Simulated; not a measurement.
# C₅H₈: one molecule under many settings, part 2 of 2

Gaussian basis; the settings change from run to run. The steps go on from the part before.

### 7 B3LYP/def2-mTZVP

Set apart from the defaults: D4 dispersion, the search for lower states set to full.

in.yaml

```yaml
crystal:
  periodic: [false, false, false]
  atoms:
    - {symbol: C, position_ang: [-2.367166, 0.049701, 1.375456]}
    - {symbol: C, position_ang: [-1.053855, 0.208023, 0.779097]}
    - {symbol: C, position_ang: [0.035530, 0.343684, 0.288253]}
    - {symbol: C, position_ang: [1.348081, 0.484166, -0.323272]}
    - {symbol: C, position_ang: [1.618176, -0.562933, -1.400447]}
    - {symbol: H, position_ang: [-2.290049, -0.222625, 2.431222]}
    - {symbol: H, position_ang: [-2.936655, -0.733920, 0.869143]}
    - {symbol: H, position_ang: [-2.943335, 0.976279, 1.310298]}
    - {symbol: H, position_ang: [1.437675, 1.487919, -0.752792]}
    - {symbol: H, position_ang: [2.115235, 0.419163, 0.456007]}
    - {symbol: H, position_ang: [1.564153, -1.570081, -0.983507]}
    - {symbol: H, position_ang: [0.881270, -0.492377, -2.202393]}
    - {symbol: H, position_ang: [2.611439, -0.421801, -1.832166]}
basis:
  gaussian: {orbitals: def2-mTZVP}
hamiltonian: {xc: {name: B3LYP}, dispersion: d4}
scf: {lower_state_search: full}
```

The run is started by

```sh
$ dft run in.yaml --threads 4 --pin off --events-out ev --progress --plain --max-ram 10444MiB
```

Log:

```text
Functional definition: B3LYP
  name "B3LYP"
  cite "Stephens, Devlin, Chabalowski & Frisch, J. Phys. Chem. 98, 11623 (1994) doi:10.1021/j100096a001"
  cite "Becke, Phys. Rev. A 38, 3098 (1988) doi:10.1103/PhysRevA.38.3098"
  cite "Lee, Yang & Parr, Phys. Rev. B 37, 785 (1988) doi:10.1103/PhysRevB.37.785"
  cite "Vosko, Wilk & Nusair, Can. J. Phys. 58, 1200 (1980) doi:10.1139/p80-159"
  parameter a0 = 0.2
  parameter ax = 0.72
  parameter ac = 0.81
  exchange = (1 - a0 - ax)*slater_x + ax*b88_x + a0*exact_x
  correlation = (1 - ac)*vwn_rpa_c + ac*lyp_c
1272 factors; their error is unknown
mean field evaluation 1: about -5303.6754 eV, gradient 7.1e1 eV
mean field evaluation 2: about -5300.1959 eV, gradient 7.8e1 eV
mean field evaluation 4: about -5315.7747 eV, gradient 7.9e0 eV
mean field evaluation 8: about -5315.9165 eV, gradient 4.5e-2 eV
mean field evaluation 16: about -5315.8486 eV, gradient 9.5e-5 eV
mean field -5315.84860490 eV, -195.3538330185 hartree, gradient 7.4e-6 eV, S^2 0.000000; 0 other end points of the search recorded, 0 dependent functions left out
reference -5315.84892699 eV, -195.3538448550 hartree; 19, 19 occupied and 100, 100 virtual orbitals, 1272 factors
Total energy: -5316.17417843 eV, -195.3657976248 hartree
```

It took 1.1 s on 4 threads of Arm Neoverse V1, shared host.

### 8 BHLYP/cc-pVTZ

Set apart from the defaults: atoms shaken by 0.08 Å, finite nuclei.

in.yaml

```yaml
crystal:
  periodic: [false, false, false]
  atoms:
    - {symbol: C, position_ang: [-2.476194, 0.077268, 1.354299]}
    - {symbol: C, position_ang: [-1.160899, 0.242417, 0.863726]}
    - {symbol: C, position_ang: [0.068880, 0.245124, 0.291760]}
    - {symbol: C, position_ang: [1.452310, 0.496873, -0.277768]}
    - {symbol: C, position_ang: [1.631698, -0.541510, -1.306636]}
    - {symbol: H, position_ang: [-2.387634, -0.103191, 2.467804]}
    - {symbol: H, position_ang: [-2.891002, -0.721982, 0.976849]}
    - {symbol: H, position_ang: [-2.994701, 1.071634, 1.172729]}
    - {symbol: H, position_ang: [1.376087, 1.527767, -0.847680]}
    - {symbol: H, position_ang: [2.080649, 0.424216, 0.377877]}
    - {symbol: H, position_ang: [1.515601, -1.566782, -0.891717]}
    - {symbol: H, position_ang: [0.859491, -0.472394, -2.261752]}
    - {symbol: H, position_ang: [2.645789, -0.472275, -1.734852]}
basis:
  gaussian: {orbitals: cc-pVTZ, nuclear_model: gaussian}
hamiltonian: {xc: {name: BHLYP}}
```

Launched as before.

Log:

```text
Functional definition: BHLYP
  name "BHLYP"
  cite "Becke, J. Chem. Phys. 98, 1372 (1993) doi:10.1063/1.464304"
  cite "Becke, Phys. Rev. A 38, 3098 (1988) doi:10.1103/PhysRevA.38.3098"
  cite "Lee, Yang & Parr, Phys. Rev. B 37, 785 (1988) doi:10.1103/PhysRevB.37.785"
  parameter a = 0.5
  exchange = (1 - a)*b88_x + a*exact_x
  correlation = lyp_c
1440 factors; their error is unknown
mean field evaluation 1: about -5303.4719 eV, gradient 5.0e1 eV
mean field evaluation 2: about -5305.9260 eV, gradient 3.9e1 eV
mean field evaluation 4: about -5309.4980 eV, gradient 3.4e0 eV
mean field evaluation 8: about -5309.5256 eV, gradient 2.5e-2 eV
mean field evaluation 16: about -5309.5249 eV, gradient 8.4e-5 eV
mean field -5309.52494964 eV, -195.1214429741 hartree, gradient 3.5e-5 eV, S^2 0.000000; 0 other end points of the search recorded, 0 dependent functions left out
reference -5309.52514401 eV, -195.1214501168 hartree; 19, 19 occupied and 243, 243 virtual orbitals, 1440 factors
Total energy: -5309.52514401 eV, -195.1214501168 hartree
```

It took 2.2 s on 4 threads of Arm Neoverse V1, shared host; peak memory 0.45 GiB.

### 9 revPBE0/aug-cc-pVTZ

This run has D3(BJ) dispersion, high accuracy.

in.yaml

```yaml
crystal:
  periodic: [false, false, false]
  atoms:
    - {symbol: C, position_ang: [-2.367166, 0.049701, 1.375456]}
    - {symbol: C, position_ang: [-1.053855, 0.208023, 0.779097]}
    - {symbol: C, position_ang: [0.035530, 0.343684, 0.288253]}
    - {symbol: C, position_ang: [1.348081, 0.484166, -0.323272]}
    - {symbol: C, position_ang: [1.618176, -0.562933, -1.400447]}
    - {symbol: H, position_ang: [-2.290049, -0.222625, 2.431222]}
    - {symbol: H, position_ang: [-2.936655, -0.733920, 0.869143]}
    - {symbol: H, position_ang: [-2.943335, 0.976279, 1.310298]}
    - {symbol: H, position_ang: [1.437675, 1.487919, -0.752792]}
    - {symbol: H, position_ang: [2.115235, 0.419163, 0.456007]}
    - {symbol: H, position_ang: [1.564153, -1.570081, -0.983507]}
    - {symbol: H, position_ang: [0.881270, -0.492377, -2.202393]}
    - {symbol: H, position_ang: [2.611439, -0.421801, -1.832166]}
basis:
  gaussian: {orbitals: aug-cc-pVTZ}
hamiltonian: {xc: {name: revPBE0}, dispersion: d3bj}
accuracy: high
```

Same command.

Log:

```text
Functional definition: revPBE0
  name "revPBE0"
  cite "Zhang & Yang, Phys. Rev. Lett. 80, 890 (1998) doi:10.1103/PhysRevLett.80.890"
  cite "Adamo & Barone, J. Chem. Phys. 110, 6158 (1999) doi:10.1063/1.478522"
  cite "Perdew, Burke & Ernzerhof, Phys. Rev. Lett. 77, 3865 (1996) doi:10.1103/PhysRevLett.77.3865"
  parameter a = 0.25
  parameter kappa = 1.245
  parameter beta = 0.06672455060314922
  exchange = (1 - a)*pbe_x(kappa = kappa, mu = beta*pi^2/3) + a*exact_x
  correlation = pbe_c(beta = beta)
6159 factors; integrals over basis functions are off by at most 2.6e-9 eV
mean field evaluation 1: about -5302.0281 eV, gradient 7.0e1 eV
mean field evaluation 2: about -5300.7535 eV, gradient 7.0e1 eV
mean field evaluation 4: about -5313.3712 eV, gradient 7.2e0 eV
mean field evaluation 8: about -5313.7181 eV, gradient 4.5e-1 eV
mean field evaluation 16: about -5313.7185 eV, gradient 4.8e-5 eV
mean field -5313.71848186 eV, -195.2755524406 hartree, gradient 2.2e-8 eV, S^2 0.000000; 0 other end points of the search recorded, 0 dependent functions left out
reference -5313.71848971 eV, -195.2755527290 hartree; 19, 19 occupied and 395, 395 virtual orbitals, 6159 factors
Total energy: -5314.21239616 eV, -195.2937034562 hartree
```

It took 53 s on 4 threads of Arm Neoverse V1, shared host; peak memory 6.1 GiB.

### 10 wB97/STO-3G

This run has unrestricted orbitals, high accuracy.

in.yaml, as its differences from that of step 9:

```diff
@@ -17,4 +17,6 @@
 basis:
-  gaussian: {orbitals: aug-cc-pVTZ}
-hamiltonian: {xc: {name: revPBE0}, dispersion: d3bj}
+  gaussian: {orbitals: STO-3G}
+magnetization: {spin_polarized: true, initial_magnetization: 0}
+hamiltonian: {xc: {name: wB97}}
 accuracy: high
+output: {forces: true}
```

Same command.

Log:

```text
Functional definition: wB97
  name "wB97"
  cite "Chai & Head-Gordon, J. Chem. Phys. 128, 084106 (2008) doi:10.1063/1.2834918"
  cite "Becke, J. Chem. Phys. 107, 8554 (1997) doi:10.1063/1.475007"
  parameter omega = 0.4/bohr
  parameter cx1 = 1.13116
  parameter cx2 = -2.74915
  parameter cx3 = 12.0900
  parameter cx4 = -5.71642
  parameter css1 = -2.55352
  parameter css2 = 11.8926
  parameter css3 = -26.9452
  parameter css4 = 17.0927
  parameter cos1 = 3.99051
  parameter cos2 = -17.0066
  parameter cos3 = 1.07292
  parameter cos4 = 8.88211
  # The coefficients of nought are those of the uniform gas.
  exchange = spin_sum(e_x_unif_sr(omega)*poly(b97_u_x, 1, cx1, cx2, cx3, cx4)) + exact_x_lr(omega)
  correlation = spin_sum(e_c_pw_same_spin*poly(b97_u_same, 1, css1, css2, css3, css4))
      + integral(e_c_pw_opposite_spin*poly(b97_u_opposite, 1, cos1, cos2, cos3, cos4))
669 factors; integrals over basis functions are off by at most 2.6e-9 eV
369 factors; integrals over basis functions are off by at most 1.3e-9 eV
mean field evaluation 1: about -5249.2359 eV, gradient 1.0e1 eV
mean field evaluation 2: about -5249.9014 eV, gradient 3.9e0 eV
mean field evaluation 4: about -5249.9861 eV, gradient 2.2e-1 eV
mean field evaluation 8: about -5249.8079 eV, gradient 1.4e-3 eV
mean field evaluation 16: about -5249.8079 eV, gradient 9.7e-8 eV
mean field -5249.80791218 eV, -192.9268823251 hartree, gradient 9.8e-8 eV, S^2 0.000000; 0 other end points of the search recorded, 0 dependent functions left out
the calculation of the forces begins
reference -5249.80791141 eV, -192.9268822967 hartree; 19, 19 occupied and 14, 14 virtual orbitals, 669 factors
Total energy: -5249.80791141 eV, -192.9268822967 hartree
Atom 0 at    -2.367166     0.049701     1.375456 Å, force    -1.051281    -0.123976     0.478681 eV/Å
Atom 1 at    -1.053855     0.208023     0.779097 Å, force     1.914077     0.247252    -0.854067 eV/Å
Atom 2 at     0.035530     0.343684     0.288253 Å, force    -1.983232    -0.288357     0.857109 eV/Å
Atom 3 at     1.348081     0.484166    -0.323272 Å, force     0.975247     0.572923    -0.040683 eV/Å
Atom 4 at     1.618176    -0.562933    -1.400447 Å, force     0.114933    -0.452351    -0.464933 eV/Å
Atom 5 at    -2.290049    -0.222625     2.431222 Å, force     0.017849    -0.084547     0.331296 eV/Å
Atom 6 at    -2.936655    -0.733920     0.869143 Å, force    -0.182338    -0.244825    -0.155350 eV/Å
Atom 7 at    -2.943335     0.976279     1.310298 Å, force    -0.185208     0.287407    -0.016428 eV/Å
Atom 8 at     1.437675     1.487919    -0.752792 Å, force     0.045429     0.310952    -0.208570 eV/Å
Atom 9 at     2.115235     0.419163     0.456007 Å, force     0.290475    -0.075582     0.228664 eV/Å
Atom 10 at     1.564153    -1.570081    -0.983507 Å, force     0.000804    -0.245565     0.129244 eV/Å
Atom 11 at     0.881270    -0.492377    -2.202393 Å, force    -0.184503     0.047095    -0.201279 eV/Å
Atom 12 at     2.611439    -0.421801    -1.832166 Å, force     0.227747     0.049572    -0.083685 eV/Å
Dipole moment:     0.003565    -0.010710    -0.011539 e Å
```

Wall time 8 s (4 threads of Arm Neoverse V1, shared host); peak memory 0.7 GiB.

Largest force 2.180 eV/Å, dipole 0.08 D, ⟨S²⟩ 0.000.

### 11 All runs side by side

```tsv
level	charge	multiplicity	geometry	functions	energy (eV)	time
SVWN5/def2-TZVPD	0	1	relaxed	257	-5265.765	15 s
wB97X/def2-SVP	0	1	scaled	110	-5305.105	12 s
PBE0-DH/aug-cc-pVTZ	0	1	relaxed	414	-5309.580	47 s
SPW92/def2-TZVPD	0	1	shaken	257	-5247.744	7 s
wPBEh/ANO-RCC-VTZP	-1	2	relaxed	262	-5311.273	4.7 min
B3LYP/def2-mTZVP	0	1	relaxed	119	-5316.174	1.1 s
BHLYP/cc-pVTZ	0	1	shaken	262	-5309.525	2.2 s
revPBE0/aug-cc-pVTZ	0	1	relaxed	414	-5314.212	53 s
wB97/STO-3G	0	1	relaxed	33	-5249.808	8 s
```

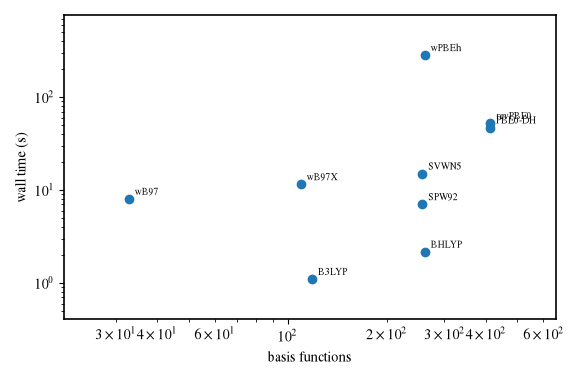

Wall time against the number of basis functions (shared host).

### 12 Outcome

The summary covers parts 1 to 2.

| quantity | value |
| --- | --- |
| runs | 9 |
| quickest | B3LYP/def2-mTZVP, 1.1 s |
| slowest | wPBEh/ANO-RCC-VTZP, 4.7 min |
| spread of total energies, same state and geometry | 66.4 eV |
| dipole, same state and geometry | 0.08 to 0.09 D |

**Reading.** wPBEh/ANO-RCC-VTZP took 257 times as long as B3LYP/def2-mTZVP. The jobs differ in tasks and options as well as level. The totals spread over 66 eV; they can't be compared across methods or bases. At the PBE0-D4/def2-TZVP geometry and in the same state, the sound runs without point charges leave forces up to 2.18 eV/Å (wB97/STO-3G), against 59.5 eV/Å where the atoms were moved.
